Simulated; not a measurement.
# Magnons of CrTlS₂

CrTlS₂ (space group R3m, No. 160), a = 3.538 Å and c = 21.920 Å. Magnons computed with PBEsol with a Hubbard term (U − J = 3.5 eV on Cr, a chosen value on which the result depends), from exchange couplings between the atomic moments.

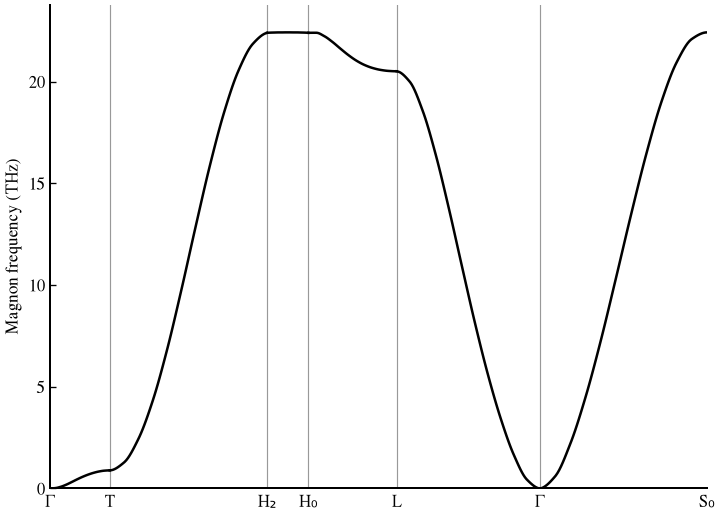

The order computed is ferromagnetic, with moments of 2.92 μB on Cr. It is the lowest of the few orders that were tried for this material, which needn't be the order found in nature. The one branch reaches up to 22.42 THz, at H₂, H₀ and S₀. From Γ towards T the energy starts as the square of the wavevector, as it should in a ferromagnet. The calculation is adiabatic: no gap from magnetic anisotropy, and no damping, which in a metal can wash out the upper branches.

Run time: 9 min on 4 threads of Arm Neoverse V2, shared host (SCF, exchange couplings and bands, from a saved state, PBEsol+U, spin-polarised, TlCrS2, 4 atoms, k-mesh 10×10×10, cutoff 420 eV). The earlier runs whose files it reads are not counted.
